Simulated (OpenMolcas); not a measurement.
# Cr³⁺: multiconfigurational calculation

Cr³⁺, among 6 point charges of −1 e at 2.24 Å, trigonal prism (D3h), axial distortion 0.89, whose field is part of the energies. Computed at this level: state-averaged SS-CASPT2, IPEA shift 0.25, imaginary shift 0.1 hartree, closed shells 3s 3p correlated, active space 3 electrons in the shell 3d, basis ANO-RCC-VDZP, DKH2 scalar Hamiltonian, spin-orbit coupling by RASSI with atomic mean-field integrals (OpenMolcas).

### The input
```
&GATEWAY
Coord
1

Cr 0.0 0.0 0.0
Basis=ANO-RCC-VDZP
Group=NoSym
NoMove
AngMom=0.0 0.0 0.0
AMFI
XField
6 Angstrom 0
1.547548 0.000000 1.619473 -1.000000
-0.773774 1.340216 1.619473 -1.000000
-0.773774 -1.340216 1.619473 -1.000000
1.547548 0.000000 -1.619473 -1.000000
-0.773774 1.340216 -1.619473 -1.000000
-0.773774 -1.340216 -1.619473 -1.000000
&SEWARD
&RASSCF
FileOrb=start.orb
Symmetry=1
Spin=4
nActEl=3 0 0
Inactive=9
Ras2=5
CIRoot=10 10 1
SDav=10
CIMx=300
Iter=120 100
PrWF=0.3
OrbListing=Nothing
MaxOrb=0
>>> COPY $Project.JobIph JOB001
&RASSCF
FileOrb=start.orb
Symmetry=1
Spin=2
nActEl=3 0 0
Inactive=9
Ras2=5
CIRoot=40 40 1
SDav=40
CIMx=300
Iter=120 100
PrWF=0.3
OrbListing=Nothing
MaxOrb=0
>>> COPY $Project.JobIph JOB002
&RASSI
NrOfJobIphs=2 10 40
1 2 3 4 5 6 7 8 9 10
1 2 3 4 5 6 7 8 9 10 11 12 13 14 15 16 17 18 19 20 21 22 23 24 25 26 27
28 29 30 31 32 33 34 35 36 37 38 39 40
IphNames
JOB001
JOB002
EJob
SpinOrbit
DIPRint=1.0
SOCoupling=1000.0
Subsets=2
Property=9
'ANGMOM' 1 'ANGMOM' 2 'ANGMOM' 3 'MLTPL  1' 1 'MLTPL  1' 2 'MLTPL  1' 3
'AMFI' 1 'AMFI' 2 'AMFI' 3
SOProperty=3
'ANGMOM' 1 'ANGMOM' 2 'ANGMOM' 3
>>> COPY JOB001 $Project.JobIph
&CASPT2
Multistate=10 1 2 3 4 5 6 7 8 9 10
NoMult
Frozen=5
IPEA=0.25
Imaginary=0.1
MaxIter=60
WThr=0.0 0.3 0.05
PrWF=0.5
NoMix
>>> COPY JOB002 $Project.JobIph
&CASPT2
Multistate=40 1 2 3 4 5 6 7 8 9 10 11 12 13 14 15 16 17 18 19 20 21 22
23 24 25 26 27 28 29 30 31 32 33 34 35 36 37 38 39 40
NoMult
Frozen=5
IPEA=0.25
Imaginary=0.1
MaxIter=60
WThr=0.0 0.3 0.05
PrWF=0.5
NoMix
```

The file start.orb holds starting orbitals from an earlier step. A driver script formed the levels outside the program, from RASSI's spin-orbit matrix and the CASPT2 energies (for multi-state variants, the effective Hamiltonian), averaged over the components of each term or state. The log and the time are those of the CASPT2 step.

Command:
```bash
OMP_NUM_THREADS=1 MOLCAS_MEM=1689 MOLCAS_PROJECT=a pymolcas a.inp > a.log  # once for each step of the input, in one work folder
```

### Output (extracts)
```
--- CASPT2 ---
Orbital specifications:
      -----------------------

      Symmetry species                           1
                                                 a
      Frozen orbitals                            5
      Inactive orbitals                          4
      Active orbitals                            5
      Secondary orbitals                        20
      Deleted orbitals                           0
      Number of basis functions                 34
Type of calculation                        SS-CASPT2
      Fock operator                              state-specific
      IPEA shift                                 0.25
      Real shift                                 0.00
      Imaginary shift                            0.10
      The input orbitals will be transformed to quasi-canonical
Reference energy:       -1052.0217289721
      E2 (Non-variational):      -0.2561271160
      Shift correction:          -0.0000823159
      E2 (Variational):          -0.2562094319
      Total energy:           -1052.2779384040
      Residual norm:              0.0000003163
      Reference weight:           0.95899
      Contributions to the CASPT2 correlation energy
      Active & Virtual Only:         -0.0161714348
      One Inactive Excited:          -0.1115590447
      Two Inactive Excited:          -0.1283966364
Reference energy:       -1052.0173980208
      E2 (Non-variational):      -0.2572938699
      Shift correction:          -0.0000844533
      E2 (Variational):          -0.2573783232
      Total energy:           -1052.2747763440
      Residual norm:              0.0000006357
      Reference weight:           0.95844
      Contributions to the CASPT2 correlation energy
      Active & Virtual Only:         -0.0164245120
      One Inactive Excited:          -0.1120561537
      Two Inactive Excited:          -0.1288132042
::    CASPT2 Root  1     Total energy:  -1052.27793840
::    CASPT2 Root  2     Total energy:  -1052.27477634
::    CASPT2 Root  3     Total energy:  -1052.27477636
::    CASPT2 Root  4     Total energy:  -1052.26810434
::    CASPT2 Root  5     Total energy:  -1052.26810362
::    CASPT2 Root  6     Total energy:  -1052.26242119
::    CASPT2 Root  7     Total energy:  -1052.26248703
::    CASPT2 Root  8     Total energy:  -1052.20890621
::    CASPT2 Root  9     Total energy:  -1052.20890622
::    CASPT2 Root 10     Total energy:  -1052.18631984
--- CASPT2 ---
Orbital specifications:
      -----------------------

      Symmetry species                           1
                                                 a
      Frozen orbitals                            5
      Inactive orbitals                          4
      Active orbitals                            5
      Secondary orbitals                        20
      Deleted orbitals                           0
      Number of basis functions                 34
Type of calculation                        SS-CASPT2
      Fock operator                              state-specific
      IPEA shift                                 0.25
      Real shift                                 0.00
      Imaginary shift                            0.10
      The input orbitals will be transformed to quasi-canonical
Reference energy:       -1051.9391458951
      E2 (Non-variational):      -0.2664052109
      Shift correction:          -0.0001096146
      E2 (Variational):          -0.2665148254
      Total energy:           -1052.2056607205
      Residual norm:              0.0000003969
      Reference weight:           0.95526
      Contributions to the CASPT2 correlation energy
      Active & Virtual Only:         -0.0199440783
      One Inactive Excited:          -0.1168104445
      Two Inactive Excited:          -0.1296506881
Reference energy:       -1051.9391458951
      E2 (Non-variational):      -0.2666173836
      Shift correction:          -0.0001094030
      E2 (Variational):          -0.2667267865
      Total energy:           -1052.2058726816
      Residual norm:              0.0000003962
      Reference weight:           0.95519
      Contributions to the CASPT2 correlation energy
      Active & Virtual Only:         -0.0199443138
      One Inactive Excited:          -0.1168034534
      Two Inactive Excited:          -0.1298696163
::    CASPT2 Root  1     Total energy:  -1052.20566072
::    CASPT2 Root  2     Total energy:  -1052.20587268
::    CASPT2 Root  3     Total energy:  -1052.20354798
::    CASPT2 Root  4     Total energy:  -1052.20354592
::    CASPT2 Root  5     Total energy:  -1052.20049228
::    CASPT2 Root  6     Total energy:  -1052.20040688
::    CASPT2 Root  7     Total energy:  -1052.19934969
::    CASPT2 Root  8     Total energy:  -1052.19816086
::    CASPT2 Root  9     Total energy:  -1052.19816091
::    CASPT2 Root 10     Total energy:  -1052.18236020
::    CASPT2 Root 11     Total energy:  -1052.18236905
::    CASPT2 Root 12     Total energy:  -1052.18515916
::    CASPT2 Root 13     Total energy:  -1052.18420456
::    CASPT2 Root 14     Total energy:  -1052.18420458
::    CASPT2 Root 15     Total energy:  -1052.17350972
::    CASPT2 Root 16     Total energy:  -1052.17355715
::    CASPT2 Root 17     Total energy:  -1052.16965120
::    CASPT2 Root 18     Total energy:  -1052.16965036
::    CASPT2 Root 19     Total energy:  -1052.16585967
::    CASPT2 Root 20     Total energy:  -1052.16588070
::    CASPT2 Root 21     Total energy:  -1052.17917355
::    CASPT2 Root 22     Total energy:  -1052.16366169
::    CASPT2 Root 23     Total energy:  -1052.16366180
::    CASPT2 Root 24     Total energy:  -1052.15943013
::    CASPT2 Root 25     Total energy:  -1052.16579918
::    CASPT2 Root 26     Total energy:  -1052.16579907
::    CASPT2 Root 27     Total energy:  -1052.17013341
::    CASPT2 Root 28     Total energy:  -1052.17013486
::    CASPT2 Root 29     Total energy:  -1052.11150713
::    CASPT2 Root 30     Total energy:  -1052.11149816
```

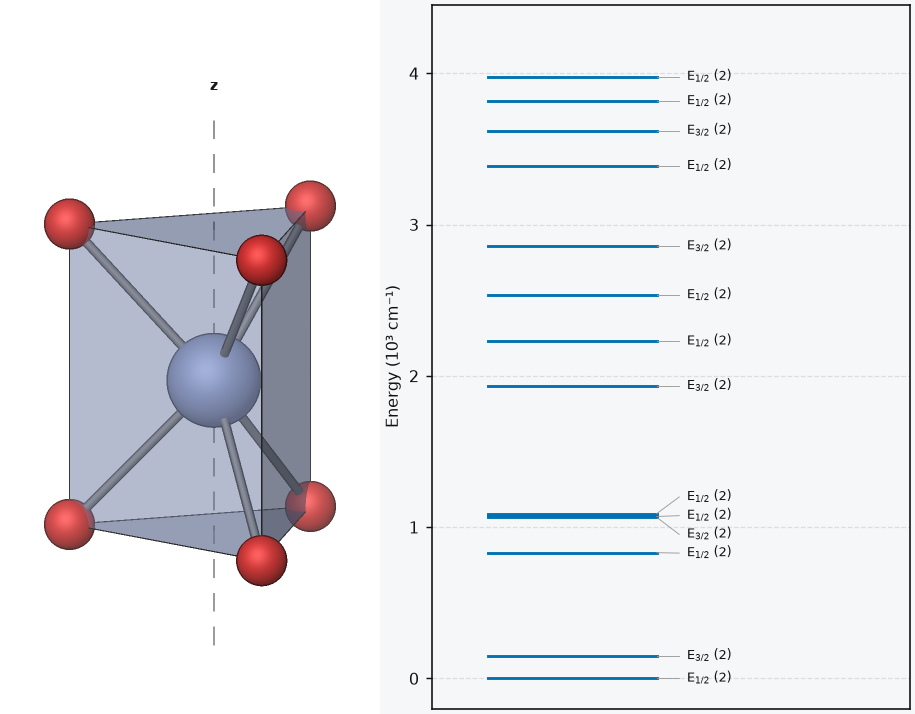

Figure 1. Cr³⁺ (3d³) among 6 point charges of −1 e at 2.24 Å, arranged as: trigonal prism (D3h), axial distortion 0.89, with its levels. Labels give the representation in O, Td, D4 or D3 as the site allows (double group for half-integer spin) where it could be assigned and, in brackets, the degeneracy; spin-free states, where drawn, share the zero of the spin-orbit levels. The ground level is E₁/₂, a Kramers doublet, 100 % from states of spin multiplicity 4. Its principal g values are 1.71, 1.71 and 1.97. The next level lies at 149 cm⁻¹ (E₃/₂).

### Key numbers

```
                                 quantity                                                                 value
                                  outcome                                                             converged
      energy of the lowest spin-free term                                                   −1052.27794 hartree
    energy of the lowest spin-orbit level                                                   −1052.27915 hartree
                CASPT2 correlation energy                                                       −0.2562 hartree
largest spread among components of a term                                                             46.5 cm⁻¹
                  lowest reference weight                                                                 0.949
                                 hardware  1 thread of Arm Neoverse V2, 24 GiB of memory available, shared host
                                wall time                                                                 3.7 s
```

### Notes

To bear in mind: point charges lack covalency, field too small at true ligand charges.
